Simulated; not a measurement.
# A low-energy model for KAgF3 (Cmmm): bands, U and J

How strongly is the local Coulomb interaction screened in KAgF3 (Cmmm)?

Method: non-magnetic LDA, then constrained RPA, plane waves, PAW.

### 1. Starting point

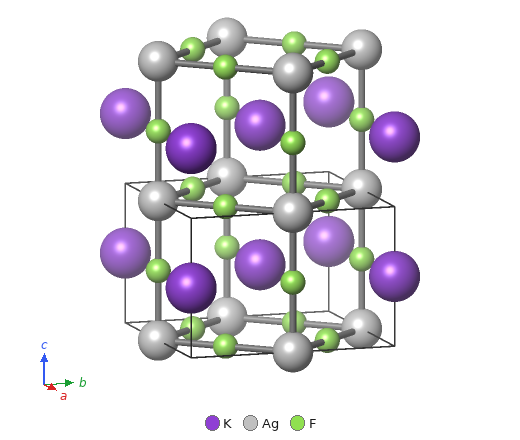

Start, viewed slightly off an axis; potassium purple, silver light grey, fluorine green. 1×1×2 cells are drawn. This picture shows the conventional cell, with its axes. Some periodic images of atoms are drawn too.

The cell and positions come from the Crystallography Open Database and are kept as given unless a step says otherwise. The program's search for lower electronic states was switched off, so nothing shows that the state found is the lowest. The default PAW set here is soft_2. Its files were made with PBE.

### 2. LDA bands and orbital weights

This step: DFT, LDA, plane waves, PAW.

input.yaml

```yaml
crystal:
  lattice:
    - [0.0, 0.02969848, -4.40386103]
    - [0.0, -4.40386103, 0.02969848]
    - [-4.15, 0.0, 0.0]
  atoms:
    - { symbol: K, position: [0.0, 0.0, 0.5] }
    - { symbol: Ag, position: [0.5, 0.5, 0.0] }
    - { symbol: F, position: [0.5, 0.0, 0.0] }
    - { symbol: F, position: [0.0, 0.5, 0.0] }
    - { symbol: F, position: [0.5, 0.5, 0.5] }
kpoints:
  mp_grid: { grid: [6, 6, 6] }
  band_path:
    path:
      - [[0.0, 0.0, 0.0], [-0.5, 0.5, 0.0], [-0.49334631, 0.50665369, 0.0]]
      - [[0.49334631, 0.49334631, 0.0], [0.0, 0.0, 0.0], [0.0, 0.0, 0.5], [0.49334631, 0.49334631, 0.5]]
      - [[-0.49334631, 0.50665369, 0.5], [-0.5, 0.5, 0.5], [-0.5, 0.5, 0.0]]
      - [[0.0, 0.0, 0.0], [0.0, 0.5, 0.0], [0.0, 0.5, 0.5], [0.0, 0.0, 0.5], [-0.5, 0.5, 0.5]]
    npoints: 10
hamiltonian:
  xc: lda
scf:
  occupations: { method: gaussian, width: 0.08 }
  n_extra_bands: 19
  max_iter: 150
  lower_state_search: "off"
output:
  eigenvalues: true
  fatbands: true
  write_density: true
  write_potential: true
  elf: true
  volumetric_format: npy
```

Started as:

```
dft run input.yaml --threads 4 --pin off --max-ram 9216MiB --backend cpu --events-out ev --progress --plain --runs-dir out
```

Numbers of over 12 decimals in the logs are rounded to 6 here.

The log of the run:

```text
scf.n_extra_bands = 19 over 25 filled bands (N_el = 49.0): the run solves 44 bands
Engine: dft, aarch64-unknown-linux-gnu
Pseudopotentials: kind: paw
Pseudopotential: K, paw, valence charge 9, recommended cutoff 420 eV (normal), K.paw
Pseudopotential: Ag, paw, valence charge 19, recommended cutoff 420 eV (normal), Ag.paw
Pseudopotential: F, paw, valence charge 7, recommended cutoff 420 eV (normal), F.paw
Functional definition: SPW92
  exchange = slater_x
  correlation = pw_c
Crystal: 5 atoms, lattice volume = 80.481 Å³
Basis set: ecut = 420 eV, 1585 PW (Γ)
Bands: 44, of which v1, the nominal top of the filled ones, is band 25 counted from 1 (24 counted from 0)
Symmetry: 8 space group operations
Space group: Cmmm (ITA 65), of the structure as read, at distance tolerance 4.3e-5 Å
k-points: 52 of 216
Non-local potential: K, projectors of the file, l = 0: 3, l = 1: 2, l = 2: 2
Non-local potential: Ag, projectors of the file, l = 0: 3, l = 1: 2, l = 2: 2, l = 3: 1
Non-local potential: F, projectors of the file, l = 0: 2, l = 1: 2, l = 2: 1
PAW form: soft (Blöchl's): semilocal exchange-correlation on the pseudo side does not see the compensation charge
PAW frozen core: K, regenerated for the run's functional, and the local potential with it (the file was generated under x = pbe(κ = 0.804, μ = 0.219515), c = pbe(β = 0.066725))
PAW frozen core: Ag, regenerated for the run's functional, and the local potential with it (the file was generated under x = pbe(κ = 0.804, μ = 0.219515), c = pbe(β = 0.066725))
PAW frozen core: F, regenerated for the run's functional, and the local potential with it (the file was generated under x = pbe(κ = 0.804, μ = 0.219515), c = pbe(β = 0.066725))
PAW one-centre angular grid: K, 110 points (default); XC on 64 Gauss nodes
PAW one-centre angular grid: Ag, 590 points (default); XC on 64 Gauss nodes
PAW one-centre angular grid: F, 110 points (default); XC on 64 Gauss nodes
Initial density: superposition of atomic densities (neutral atoms: chi_scale 0, normalization atom), corrected by the library's trained network
Initial wavefunctions: pseudopotential atomic-orbital guess
Functional: x = slater, c = lda
SCF iter   1: F=—  HF=-11336.438871 eV  |F-HF|=—  |Δ(HF+E_count)|=         —  Δρ=1.83e-2  dr2=1.93e-1  ethr=1.77e-3  ⟨swp⟩=5.7  Hψ=10214  notcnv=0  defer=366
preconditioner: auto → Resta (q_TF=auto, 2.512 Å⁻¹)  ε∞=2.6  [insulator: Δε(μ)=0.138 eV  Ē_g=21.012 eV  σ=0.080 eV  W_gap=0.65  n_scr=18 (ndim 8)  ℏωp=26.5 eV  f_vac=0.142  D(μ)=0.90/eV (n_scr^D=0)  ε∞_Penn≈2.6]
SCF iter   2: F=—  HF=-11336.381346 eV  |F-HF|=—  |Δ(HF+E_count)|=   5.75e-2  Δρ=5.64e-3  dr2=1.20e-2  ethr=3.95e-4  ⟨swp⟩=2.0  Hψ=3760  notcnv=0  defer=635
preconditioner: auto → LDOS  [insulator: Δε(μ)=0.135 eV  Ē_g=21.190 eV  σ=0.080 eV  W_gap=0.65  n_scr=18 (ndim 8)  ℏωp=26.5 eV  f_vac=0.132  D(μ)=0.98/eV (n_scr^D=4)  ε∞_Penn≈2.6  β→1.0]
SCF iter   3: F=—  HF=-11336.377886 eV  |F-HF|=—  |Δ(HF+E_count)|=   3.46e-3  Δρ=1.34e-3  dr2=8.63e-4  ethr=2.45e-5  ⟨swp⟩=3.0  Hψ=2734  notcnv=0  defer=635
SCF iter   4: F=—  HF=-11336.377663 eV  |F-HF|=—  |Δ(HF+E_count)|=   2.23e-4  Δρ=6.01e-4  dr2=2.40e-4  ethr=1.76e-6  ⟨swp⟩=2.0  Hψ=2122  notcnv=0  defer=635
SCF iter   5: F=—  HF=-11336.377611 eV  |F-HF|=—  |Δ(HF+E_count)|=   5.29e-5  Δρ=2.18e-4  dr2=2.83e-5  ethr=4.90e-7  ⟨swp⟩=2.3  Hψ=2607  notcnv=0  defer=635
SCF iter   6: F=—  HF=-11336.377612 eV  |F-HF|=—  |Δ(HF+E_count)|=   1.60e-6  Δρ=2.85e-5  dr2=3.60e-7  ethr=5.77e-8  ⟨swp⟩=2.1  Hψ=2283  notcnv=0  defer=635
SCF iter   7: F=-11336.377612 eV  HF=-11336.377612 eV  |F-HF|=5.93e-9  |Δ(HF+E_count)|=   1.02e-7  Δρ=5.80e-6  dr2=1.40e-8  ethr=2.04e-10  ⟨swp⟩=10.6  Hψ=11713  notcnv=0
SCF 1 converged in 7 iterations: F = -11336.377612 eV  dr2 = 1.40e-8
  greatest PAW one-centre occupation: 1.002 electrons in one spin orbital (limit 2), on the Ag atom at site 1 (counted from 0), in its partial waves of l = 0
NSCF: frozen V_eff on 114 k-points
SCF converged after 7 iterations
Free energy (F): -11336.377612 eV
Harris-Foulkes:  -11336.377612 eV  (|F-HF|=5.93e-9)
Internal energy: -11336.374325 eV  (E = F + TS)
E sigma→0 (E₀):  -11336.375969 eV
Entropy (-TS):   -0.003287 eV (-0.657 meV/atom)
Fermi energy:    5.061045 eV
--- Per-component energies (eV) ---
  E_band       = -612.003806
  E_kinetic    = 1389.908211
  E_local      = -5840.607830  (includes V_loc(G=0)·N_el)
  E_nonlocal   = 331.471549
  E_hartree    = 2423.361015
  E_xc         = -547.689094
  E_vxc        = -697.166785  (∫ρ·V_xc dr)
  E_paw        = -5074.123185  (= ΣΔE_a)
  E_vpaw       = -642.341990  (= ΣTr[D̂ρ^β])
  E_aug_tail   = 0.006202  (compensation charges beyond the density's cutoff)
  E_ewald      = -4020.023255
  E_core_change = 1.322063  (= ΣΔE_core)
  E_smearing   = -0.003287  (= −TS)
  E_closure    = 0.000000  (closes the sum)
  Σ components = -11336.377612   (vs F -11336.377612, Δ=0.00e0)
--- Band table (eV; the first three rows and the last of 52) ---
  k-point 0: bands = [... 21 lower, 2.0915, 2.1053, 2.5467, 2.5840, 7.6707, 11.9871, 12.1709, 13.5810, ... 15 higher]
  k-point 1: bands = [... 21 lower, 2.5326, 2.5383, 2.5858, 3.2842, 8.1688, 12.1899, 12.3739, 13.6030, ... 15 higher]
  k-point 2: bands = [... 21 lower, 2.5887, 3.0816, 3.0869, 4.0608, 9.4334, 12.0264, 12.8028, 14.0391, ... 15 higher]
  k-point 51: bands = [... 21 lower, 3.5152, 3.5217, 5.5617, 5.9424, 11.8447, 11.8883, 11.9188, 13.9445, ... 15 higher]
```

Wall time 5.1 s (4 threads of Arm Neoverse V2, shared host); peak memory 0.51 GiB.

Electronic bands along the path, in eV, zero at the Fermi level:

```csv
point,band 21,band 22,band 23,band 24,band 25,band 26,band 27,band 28
Γ,-3.00,-2.97,-2.96,-2.51,-2.48,2.61,6.93,7.11
Y,-1.94,-1.93,-1.68,-1.65,0.50,6.36,7.62,7.69
C0,-1.94,-1.93,-1.68,-1.65,0.50,6.36,7.60,7.69
jump to Σ0,-1.94,-1.93,-1.68,-1.65,0.50,6.36,7.60,7.69
Γ,-3.00,-2.97,-2.96,-2.51,-2.48,2.61,6.93,7.11
Z,-2.94,-2.47,-1.76,-1.76,-0.73,5.70,6.02,7.97
A0,-1.60,-1.55,-1.54,0.50,0.88,6.78,6.83,6.86
jump to E0,-1.60,-1.55,-1.54,0.50,0.88,6.78,6.83,6.86
T,-1.60,-1.55,-1.54,0.50,0.88,6.78,6.83,6.86
Y,-1.94,-1.93,-1.68,-1.65,0.50,6.36,7.62,7.69
jump to Γ,-3.00,-2.97,-2.96,-2.51,-2.48,2.61,6.93,7.11
S,-3.06,-2.50,-1.91,-1.86,-0.81,5.26,5.77,7.66
R,-1.87,-1.77,-1.76,-1.58,0.78,6.65,7.82,7.88
Z,-2.94,-2.47,-1.76,-1.76,-0.73,5.70,6.02,7.97
T,-1.60,-1.55,-1.54,0.50,0.88,6.78,6.83,6.86
```

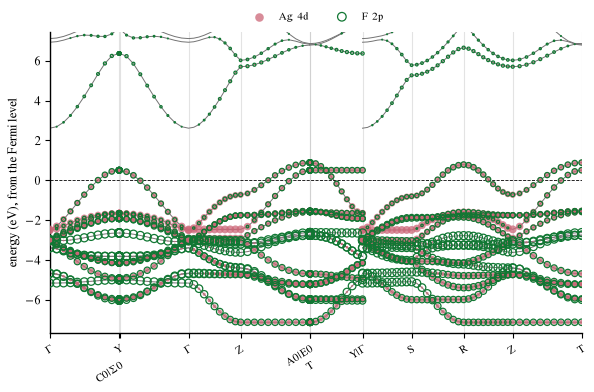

Electronic bands along the path; dots are coloured as in the legend, and their area grows with the weight.

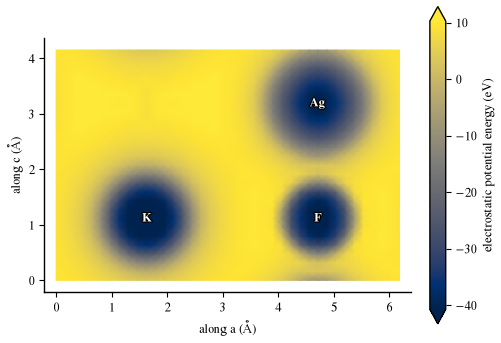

Electrostatic potential energy in the ac plane of the conventional cell at fractional y = 0.000, with atoms of K and Ag and F within 0.2 Å of it. With pseudopotentials it is smooth inside the atoms' cores, unlike the true potential. The map starts off the cell's origin, so that atoms lie inside it.

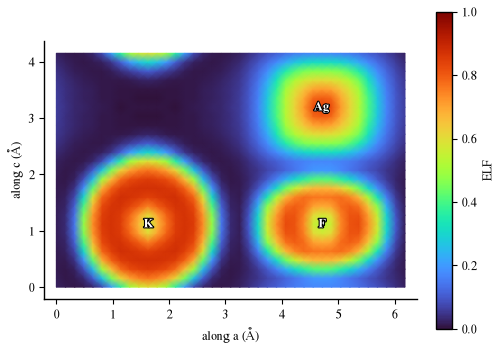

ELF in the ac plane of the conventional cell at fractional y = 0.000, with atoms of K and Ag and F within 0.2 Å of it. It is the smooth field of the valence electrons, not physical close to the nuclei. The map starts off the cell's origin, so that atoms lie inside it.

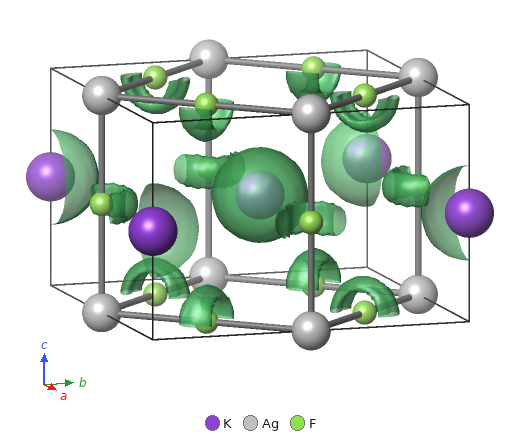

Surface of ELF = 0.8.

### 3. Constrained RPA: Ag d + anion p, bands v14 to v1, 4×4×4 mesh, medium accuracy

Constrained RPA screens the interaction with every transition except those inside the target bands, which a later many-body model would treat itself.

This step: constrained RPA on LDA, plane waves, PAW.

input.yaml, the sections that differ from step 2:

```yaml
kpoints:
  mp_grid: { grid: [6, 6, 6] }
output:
  crpa:
    kmesh: [4, 4, 4]
    target_bands: [v14, v1]
    projections: [{ species: Ag, l: d, shell: 4 }, { species: F, l: p, shell: 2 }]
  local_orbitals:
    kmesh: [8, 8, 8]
    orbitals: [{ species: Ag, l: d, shell: 4 }, { species: F, l: p, shell: 2 }]
    window: { bands: [v14, v1] }
    seedname: lo
# crystal, hamiltonian, scf: as in step 2
```

The log of the run:

```text
[...]
Crystal: 5 atoms, lattice volume = 80.481 Å³
Basis set: ecut = 420 eV, 1585 PW (Γ)
Bands: 44, of which v1, the nominal top of the filled ones, is band 25 counted from 1 (24 counted from 0)
[... 1 set-up line as in the run before ...]
[...]
k-points: 52 of 216
[...]
SCF iter   1: F=—  HF=-11336.438882 eV  |F-HF|=—  |Δ(HF+E_count)|=         —  Δρ=1.83e-2  dr2=1.93e-1  ethr=1.77e-3  ⟨swp⟩=5.7  Hψ=10214  notcnv=0  defer=366
[...]
SCF iter   7: F=-11336.377612 eV  HF=-11336.377612 eV  |F-HF|=5.92e-9  |Δ(HF+E_count)|=   1.02e-7  Δρ=5.80e-6  dr2=1.40e-8  ethr=2.04e-10  ⟨swp⟩=10.6  Hψ=11713  notcnv=0
SCF 1 converged in 7 iterations: F = -11336.377612 eV  dr2 = 1.40e-8
[...]
NSCF: frozen V_eff on 109 k-points
[...]
cRPA screening: q 1/64
cRPA screening: q 2/64
cRPA screening: q 4/64 (q-point 3)
cRPA screening: q 5/64
cRPA screening: q 9/64 (q-point 6)
cRPA screening: q 13/64 (q-point 7)
cRPA screening: q 17/64 (q-point 8)
cRPA screening: q 21/64 (q-point 9)
cRPA screening: q 23/64 (q-point 10)
cRPA screening: q 27/64 (q-point 11)
cRPA screening: q 29/64 (q-point 21)
cRPA screening: q 31/64 (q-point 22)
cRPA screening: q 33/64 (q-point 23)
cRPA screening: q 35/64 (q-point 24)
cRPA screening: q 37/64 (q-point 25)
cRPA screening: q 41/64 (q-point 26)
cRPA screening: q 45/64 (q-point 27)
cRPA screening: q 49/64 (q-point 28)
cRPA screening: q 53/64 (q-point 29)
cRPA screening: q 55/64 (q-point 30)
cRPA screening: q 59/64 (q-point 31)
cRPA screening: q 61/64 (q-point 41)
cRPA screening: q 62/64 (q-point 42)
cRPA screening: q 64/64 (q-point 43)
SCF converged after 7 iterations
Free energy (F): -11336.377612 eV
[...]
Internal energy: -11336.374325 eV  (E = F + TS)
E sigma→0 (E₀):  -11336.375969 eV
Entropy (-TS):   -0.003287 eV (-0.657 meV/atom)
Fermi energy:    5.061045 eV
[...]
--- Band table (eV; the first three rows and the last of 52) ---
  k-point 0: bands = [... 21 lower, 2.0915, 2.1053, 2.5467, 2.5840, 7.6707, 11.9871, 12.1709, 13.5810, ... 15 higher]
  k-point 1: bands = [... 21 lower, 2.5326, 2.5383, 2.5858, 3.2842, 8.1688, 12.1899, 12.3739, 13.6030, ... 15 higher]
  k-point 2: bands = [... 21 lower, 2.5887, 3.0816, 3.0869, 4.0608, 9.4334, 12.0264, 12.8028, 14.0391, ... 15 higher]
  k-point 51: bands = [... 21 lower, 3.5152, 3.5217, 5.5617, 5.9424, 11.8447, 11.8883, 11.9188, 13.9445, ... 15 higher]
--- cRPA (band scheme, projected local orbitals): target bands 12..25 (1-based), 14 Wannier function(s), 4×4×4 mesh, 50 bands' worth read of 55 solved, ecut_chi 136.0 eV, v(q+G=0) probe_charge, pair densities all_electron ---
  χ-basis size per q: N_G = 279..296
  window electrons = 27.0000, filled by tetrahedron_uncorrected; constrained ε̄⁻¹(q = 0, 0) head = 0.459340; min gauge Gram eig = 0.7869
  Kanamori averages over each shell's own Wannier functions (sites counted from 0, functions from 1):
  Each shell's averages of U are screened by what lies outside the whole window alone: parameters of one model of all the shells.
    Site 1, 4D, 5 of 5 d orbitals (Wannier functions 1, 2, 3, 4, 5; wannier90's mr 1, 2, 3, 4, 5):
      screened: U = 9.2259 eV, U' = 8.0420 eV, J = 0.5893 eV
      screened, to within: U = 2.4e-2 eV, U' = 2.4e-2 eV, J = 8.1e-4 eV
      bare: V = 19.4581 eV, V' = 17.9461 eV, J = 0.7516 eV
    Site 2, 2P, 3 of 3 p orbitals (Wannier functions 6, 7, 8; wannier90's mr 1, 2, 3):
      screened: U = 9.6006 eV, U' = 7.8900 eV, J = 0.8481 eV
      screened, to within: U = 2.3e-2 eV, U' = 2.3e-2 eV, J = 1.2e-3 eV
      bare: V = 22.2767 eV, V' = 20.1393 eV, J = 1.0617 eV
    Site 3, 2P, 3 of 3 p orbitals (Wannier functions 9, 10, 11; wannier90's mr 1, 2, 3):
      screened: U = 9.6006 eV, U' = 7.8900 eV, J = 0.8481 eV
      screened, to within: U = 2.3e-2 eV, U' = 2.3e-2 eV, J = 1.2e-3 eV
      bare: V = 22.2767 eV, V' = 20.1393 eV, J = 1.0617 eV
    Site 4, 2P, 3 of 3 p orbitals (Wannier functions 12, 13, 14; wannier90's mr 1, 2, 3):
      screened: U = 9.7903 eV, U' = 8.0560 eV, J = 0.8595 eV
      screened, to within: U = 2.2e-2 eV, U' = 2.2e-2 eV, J = 1.3e-3 eV
      bare: V = 22.4795 eV, V' = 20.3152 eV, J = 1.0744 eV
  Hermiticity witness max|P − P†| over intra, direct and exchange elements: 8.88e-15 eV (screened), 2.78e-17 eV (bare)
  Reality witness max|Im| over intra, direct and exchange elements: 6.23e-10 eV (screened), 1.25e-9 eV (bare)
```

The job ended after 11 min (4 threads; peak memory 0.76 GiB).

This step gave:

```
U                                                 : 9.226 eV
U prime (inter-orbital)                           : 8.042 eV
J                                                 : 0.5893 eV
bare V                                            : 19.46 eV
bare J                                            : 0.7516 eV
stated bound on U                                 : 0.02366 eV
U over bare V                                     : 0.4741
electrons in the window                           : 27.00
head of the constrained inverse dielectric matrix : 0.4593
least eigenvalue of the projection's overlap      : 0.7869
target functions                                  : 14
bands in the sums                                 : 50
r.m.s. miss of the model bands                    : 5.55e-5 eV
width of the target bands                         : 8.020 eV
weight of the projected orbitals in the window    : 0.9747
```

On the Ag d shell, screening brings the on-site interaction from 19.5 eV down to U = 9.23 eV.

Kanamori averages over each shell's functions. Crpa shells, by row:

```csv
site,element,shell,orbitals,U (eV),U' (eV),J (eV),bare V (eV),bare V' (eV),bare J (eV),bound on U (eV)
2,Ag,4D,5,9.226,8.042,0.5893,19.46,17.95,0.7516,0.02366
3,F,2P,3,9.601,7.89,0.8481,22.28,20.14,1.062,0.02212
4,F,2P,3,9.601,7.89,0.8481,22.28,20.14,1.062,0.02212
5,F,2P,3,9.79,8.056,0.8595,22.48,20.32,1.074,0.02187
```

Projected local orbitals of the target window. The electronic bands at the labelled points (eV, zero at the Fermi level; # counts the bands kept):

```csv
point,#10,#11,#12,#13,#14
Γ,-3.00,-2.97,-2.96,-2.51,-2.48
Y,-1.94,-1.93,-1.68,-1.65,0.50
C0,-1.94,-1.93,-1.68,-1.65,0.50
jump to Σ0,-1.94,-1.93,-1.68,-1.65,0.50
Γ,-3.00,-2.97,-2.96,-2.51,-2.48
Z,-2.94,-2.47,-1.76,-1.76,-0.73
A0,-1.60,-1.55,-1.54,0.50,0.88
jump to E0,-1.60,-1.55,-1.54,0.50,0.88
T,-1.60,-1.55,-1.54,0.50,0.88
Y,-1.94,-1.93,-1.68,-1.65,0.50
jump to Γ,-3.00,-2.97,-2.96,-2.51,-2.48
S,-3.06,-2.50,-1.91,-1.86,-0.81
R,-1.87,-1.77,-1.76,-1.58,0.78
Z,-2.94,-2.47,-1.76,-1.76,-0.73
T,-1.60,-1.55,-1.54,0.50,0.88
```

The same for Kohn-Sham, solved directly:

```csv
point,#10,#11,#12,#13,#14
Γ,-3.00,-2.97,-2.96,-2.51,-2.48
Y,-1.94,-1.93,-1.68,-1.65,0.50
C0,-1.94,-1.93,-1.68,-1.65,0.50
Σ0,-1.94,-1.93,-1.68,-1.65,0.50
Γ,-3.00,-2.97,-2.96,-2.51,-2.48
Z,-2.94,-2.47,-1.76,-1.76,-0.73
A0,-1.60,-1.55,-1.54,0.50,0.88
E0,-1.60,-1.55,-1.54,0.50,0.88
T,-1.60,-1.55,-1.54,0.50,0.88
Y,-1.94,-1.93,-1.68,-1.65,0.50
Γ,-3.00,-2.97,-2.96,-2.51,-2.48
S,-3.06,-2.50,-1.91,-1.86,-0.81
R,-1.87,-1.77,-1.76,-1.58,0.78
Z,-2.94,-2.47,-1.76,-1.76,-0.73
```

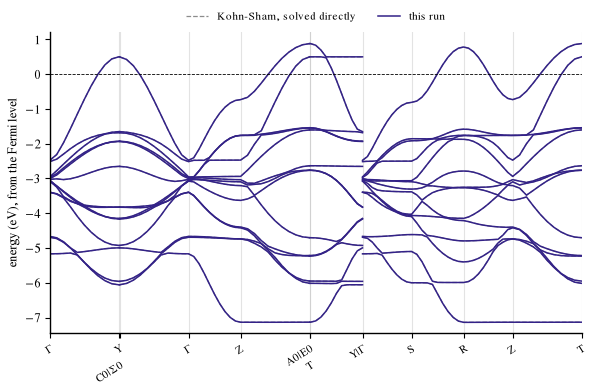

Electronic bands along the path; dashed: Kohn-Sham, solved directly.

Onsite levels, by row:

```csv
orbital,level less Fermi level (eV)
Ag2 dz2,-2.538
Ag2 dxz,-3.004
Ag2 dyz,-2.896
Ag2 dx2-y2,-2.577
Ag2 dxy,-3.004
F3 pz,-3.189
F3 px,-3.17
F3 py,-4.115
F4 pz,-4.115
F4 px,-3.17
F4 py,-3.189
F5 pz,-3.694
F5 px,-4.949
F5 py,-3.694
```

Largest distinct elements between sites. Hoppings, by row:

```csv
from,to,cell,distance (Å),t (eV)
Ag2 dx2-y2,F5 px,0 0 -1,2.075,1.361
F4 pz,Ag2 dz2,0 0 0,2.202,1.298
F3 py,Ag2 dx2-y2,0 0 0,2.202,-1.145
F5 px,Ag2 dz2,0 0 1,2.075,-0.7856
Ag2 dxy,F5 py,0 0 0,2.075,0.7277
F3 py,Ag2 dz2,0 0 0,2.202,-0.6123
F3 pz,Ag2 dyz,0 -1 0,2.202,0.5504
F4 px,Ag2 dxz,-1 0 0,2.202,0.5424
F4 pz,F5 px,0 0 0,3.026,0.3024
F3 py,F4 pz,0 -1 0,3.093,0.2653
F4 pz,F3 py,-1 1 0,3.135,-0.2544
F5 py,F3 py,0 1 1,3.026,0.1424
```

### 4. Outcome

| Item | Value |
| --- | --- |
| Ag d + anion p | U 9.23 eV, U′ 8.04 eV, J 0.59 eV, bare V 19.5 eV |
| method | constrained RPA on non-magnetic LDA, 4×4×4 mesh, static; search for lower states off |

What this shows: For Ag d + anion p, screening cuts the on-site interaction from 19.46 eV to 9.23 eV (47 %), while J goes only from 0.75 eV to 0.59 eV: the monopole is screened far more than the multipoles. U − 2J differs from U′ by +0.01 eV, so the Kanamori relation holds well. The parent state is non-magnetic and the interaction static (zero frequency); U depends on the window and the orbitals, so it belongs to this model alone. The bands cross the Fermi level under this constraint, which need not be the crystal's state: magnetic order, correlation or a lattice distortion may open a gap. A window that holds the anion p bands defines a model with explicit ligands; its U belongs to that model and is not the U of DFT+U.

[Paths, hosts, dates, memory and timing lines, banners, echoed tables and standing remarks are left out of the program output.]

[Logs are printed without paths, hosts, clocks, repeated set-up lines and the standing remarks that a program may print on its own settings, such as how far it seeks lower states.]

[Runs of the session that timed out or met a known fault of the program may be left out.]

[Hosts, paths, dates, database ids (printed as entryN), source tags and the programs' standing remarks are cut or masked in the printed files.]
